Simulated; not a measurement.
# Fe2As: parallel and opposed starts, part 2 of 2

Wanted: the moments of Fe2As and the energy of each order that was tried.

Plane-wave spin-polarised DFT; first run at PBE; each input names its own settings.

So far, largest site moment (μB): step 2 (start 1: ferro ++++) 2.32; step 3 (start 2: antiferro q=(0,1/2,0) +−+−+−−+) 2.36; step 4 (run 3 (antiferro q=(0,1/2,0) +−+−+−+−)) 2.29; step 5 (start 4: antiferro q=(0,1/2,0) +−+−−+−+) 2.32.

The database entry behind the starting cell is an old determination (1935), so it need not match the best structure at ambient conditions.

In doubt: couplings from runs with rigid moments are approximate, which bears on exchange couplings and what follows from them.

## Step 6: Start 5: antiferro q=(0,0,1/2) +−−++−+−

Level of this step: PBE; plane-wave spin-polarised DFT, collinear, default PAW files, self-consistent single point.

This order needs a doubled cell of 12 atoms.

This run holds the same structure in another cell (b 7.254 → 3.627 Å, c 5.973 → 11.946 Å).

Input file input.yaml:

```yaml
crystal:
  lattice:
    - [3.627, 0.0, 0.0]
    - [0.0, 3.627, 0.0]
    - [0.0, 0.0, 11.946]
  atoms:
    - { symbol: Fe, position: [0.0, 0.0, 0.0], spin: 2.8 }
    - { symbol: Fe, position: [0.0, 0.0, 0.5], spin: -2.8 }
    - { symbol: Fe, position: [0.5, 0.5, 0.0], spin: -2.8 }
    - { symbol: Fe, position: [0.5, 0.5, 0.5], spin: 2.8 }
    - { symbol: Fe, position: [0.0, 0.5, 0.165], spin: 2.8 }
    - { symbol: Fe, position: [0.0, 0.5, 0.665], spin: -2.8 }
    - { symbol: Fe, position: [0.5, 0.0, 0.335], spin: 2.8 }
    - { symbol: Fe, position: [0.5, 0.0, 0.835], spin: -2.8 }
    - { symbol: As, position: [0.0, 0.5, 0.3675] }
    - { symbol: As, position: [0.0, 0.5, 0.8675] }
    - { symbol: As, position: [0.5, 0.0, 0.1325] }
    - { symbol: As, position: [0.5, 0.0, 0.6325] }
magnetization:
  spin_polarized: true
kpoints:
  mp_grid: { grid: [12, 12, 4] }
hamiltonian:
  xc: pbe
scf:
  occupations: { method: fermi_dirac, width: 0.1 }
  lower_state_search: "off"
checkpoint:
  write: ground.run
  compress: false
  write_wavefunctions: false
  write_every: 100000
```

The run is started by

```sh
dft run input.yaml --threads 4 --pin off --max-ram 8192MiB --backend cpu --events-out ev --progress --plain --runs-dir out
```

Numbers of over 12 decimals in the logs are rounded to 6 here.

Output:

```text
[...]
Crystal: 12 atoms, lattice volume = 157.151 Å³
Basis set: ecut = 420 eV, 3063 PW (Γ)
Bands: 127, of which v1, the nominal top of the filled ones, is band 94 counted from 1 (93 counted from 0)
Symmetry: 8 space group operations
[...]
k-points: 147 of 576
[...]
Starting moments: Σ|m| = 22.4 μB on 8 of 12 sites
[...]
Free energy (F): -55268.388323 eV
[...]
Internal energy: -55267.726177 eV  (E = F + TS)
E sigma→0 (E₀):  -55268.057250 eV
Entropy (-TS):   -0.662146 eV (-55.179 meV/atom)
Fermi energy:    17.258816 eV
[...]
[key lines of the parts left out:]
SCF converged after 26 iterations
Magnetization: 0.0000 μB (94.0000 up, 94.0000 down)
```

Wall time 1.8 min (4 threads of Arm Neoverse V1, shared host); peak memory 3.1 GiB.

The run ends antiferromagnetic, with moments up to 2.36 μB, 69.3 meV an atom above the first run in free energy.

## Step 7: Run 6 (antiferro q=(0,0,1/2) +−+−−++−)

This order needs a doubled cell of 12 atoms.

input.yaml, the sections that differ from step 6:

```yaml
crystal:
  lattice:
    - [3.627, 0.0, 0.0]
    - [0.0, 3.627, 0.0]
    - [0.0, 0.0, 11.946]
  atoms:
    - { symbol: Fe, position: [0.0, 0.0, 0.0], spin: 2.8 }
    - { symbol: Fe, position: [0.0, 0.0, 0.5], spin: -2.8 }
    - { symbol: Fe, position: [0.5, 0.5, 0.0], spin: 2.8 }
    - { symbol: Fe, position: [0.5, 0.5, 0.5], spin: -2.8 }
    - { symbol: Fe, position: [0.0, 0.5, 0.165], spin: -2.8 }
    - { symbol: Fe, position: [0.0, 0.5, 0.665], spin: 2.8 }
    - { symbol: Fe, position: [0.5, 0.0, 0.335], spin: 2.8 }
    - { symbol: Fe, position: [0.5, 0.0, 0.835], spin: -2.8 }
    - { symbol: As, position: [0.0, 0.5, 0.3675] }
    - { symbol: As, position: [0.0, 0.5, 0.8675] }
    - { symbol: As, position: [0.5, 0.0, 0.1325] }
    - { symbol: As, position: [0.5, 0.0, 0.6325] }
# magnetization, kpoints, hamiltonian, scf, checkpoint: as in step 6
```

Output:

```text
Engine: dft, aarch64-unknown-linux-gnu
Pseudopotentials: kind: paw
Pseudopotential: Fe, paw, valence charge 16, recommended cutoff 420 eV (normal), Fe.paw
Pseudopotential: As, paw, valence charge 15, recommended cutoff 420 eV (normal), As.paw
Functional definition: PBE
  parameter kappa = 0.804
  parameter beta = 0.066725
  exchange = pbe_x(kappa = kappa, mu = beta*pi^2/3)
  correlation = pbe_c(beta = beta)
Crystal: 12 atoms, lattice volume = 157.151 Å³
Basis set: ecut = 420 eV, 3063 PW (Γ)
[...]
Mixer restart at iter 69: flushing history
iteration 69: the SCF's residuals had fallen too slowly under its mixing. It goes on by minimising its free energy, and can end on another state than longer mixing would; under `scf.algorithm: density_mixing` no SCF does so, but by `scf.convergence.dm_fallback`
SCF iter  70: F=—  HF=-55269.303352 eV  |F-HF|=—  |Δ(HF+E_count)|=   5.42e-1  Δρ=5.50e-3 (↑5.50e-3 ↓5.50e-3)  dr2=6.11e-2  dr2_m=3.17e-2  M=0.000 μB ∫|m|=14.955 μB  ethr=5.32e-7  ⟨swp⟩=6.0  Hψ=89765  notcnv=0
```

Elapsed: 5.6 min, on 4 threads; peak memory 5.1 GiB.

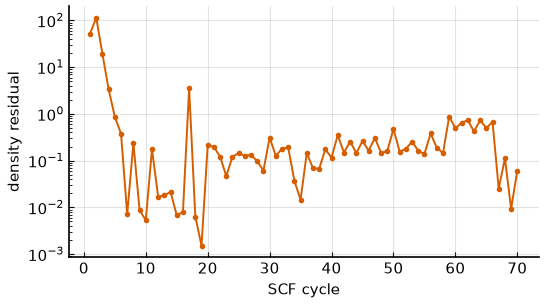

Residual by cycle in this run.

The run was cut off at its time limit.

After 70 cycles the residual stands at 0.061.

## Step 8: The states side by side

Lowest of the starts tried; no proof of the ground state. Ranking, by row:

```tsv
typed order	final state	order kept	energy over the lowest (meV an atom)	energy (meV a magnetic atom)	largest moment (μB)	net moment (μB a cell)	atoms
ferro ++++	ferromagnetic	yes	0	0	2.318	6.657	6
antiferro q=(0,1/2,0) +-+-+--+	antiferromagnetic	yes	31.78	47.67	2.362	0	12
antiferro q=(0,1/2,0) +-+-+-+-	antiferromagnetic	yes	36.43	54.65	2.291	0	12
antiferro q=(0,1/2,0) +-+--+-+	antiferromagnetic	yes	45.72	68.58	2.319	0	12
antiferro q=(0,0,1/2) +--++-+-	antiferromagnetic	yes	69.31	104	2.356	0	12
```

## Step 9: Against a Heisenberg model

Couplings from a run on the lowest state (rigid moments), the nearest shells, then any above a tenth of the largest J:

```tsv
pair	distance (Å)	mean J (meV)	range within the shell (meV)
Fe–Fe	2.56	8.03	0
Fe–Fe	2.68	3.50	0
Fe–Fe	3.27	-3.22	0
Fe–Fe	3.63	-0.234	3.0
Fe–Fe	4.39	-2.67	0
Fe–Fe	4.51	0.973	0
Fe–Fe	4.70	8.90	0
Fe–Fe	5.13	0.499	4.9
Fe–Fe	6.96	1.73	0
```

With E = −Σ J e·e over ordered pairs, summed pair by pair out to 7.69 Å, the orders cost (meV a magnetic atom):

```tsv
typed order	self-consistent	from the couplings
ferro ++++	0.0	0.0
antiferro q=(0,1/2,0) +-+-+--+	47.7	54.1
antiferro q=(0,1/2,0) +-+-+-+-	54.6	56.4
antiferro q=(0,1/2,0) +-+--+-+	68.6	51.8
antiferro q=(0,0,1/2) +--++-+-	104.0	100.8
```

## Step 10: Outcome

```
lowest state found                : ferromagnetic (typed ferro ++++)
largest site moment in that state : 2.32 μB
net moment a cell in that state   : 6.66 μB
next state                        : antiferromagnetic, 47.7 meV a magnetic atom higher
```

In words: Of the runs that finished, the ferromagnetic state from the start «ferro ++++» lies lowest, with moments up to 2.32 μB, 48 meV a magnetic atom below the next, an antiferromagnetic state. A coupling run on the lowest state with moments reads a negative rotation (-62 meV a cell at q = (0.00, 0.00, -0.50) of its cell, a point of a coarse mesh), so another order, collinear or not, may lie lower; for orders in the ranking the self-consistent energies outweigh this reading. The couplings rank the orders otherwise than the self-consistent runs; why was not tested. Not in the ranking, since the run did not finish: «antiferro q=(0,0,1/2) +−+−−++−».

**Limits.** Only free energies at a smearing of 0.1 eV are compared; with states at the Fermi level the differences shift at zero width. Only 5 distinct collinear end states were compared; further patterns, canted and longer-period orders are not in the ranking. The cell is a database entry; whether it is the phase that this substance takes at low temperature was not checked, so the results belong to this structure alone. The program's own search for lower states was off in the run that this rests on.

[Logs and program files are shortened in this print: banners, set-up blocks, solver, clock and traceback lines can be left out without a mark of their own.]

[Logs are printed without paths, hosts, clocks, repeated set-up lines and the standing remarks that a program may print on its own settings, such as how far it seeks lower states.]

[Hosts, paths, dates, database ids (printed as entryN), source tags and the programs' standing remarks are cut or masked in the printed files.]

[Where a cell is said to come from a database of computed structures, the database is the Materials Project.]
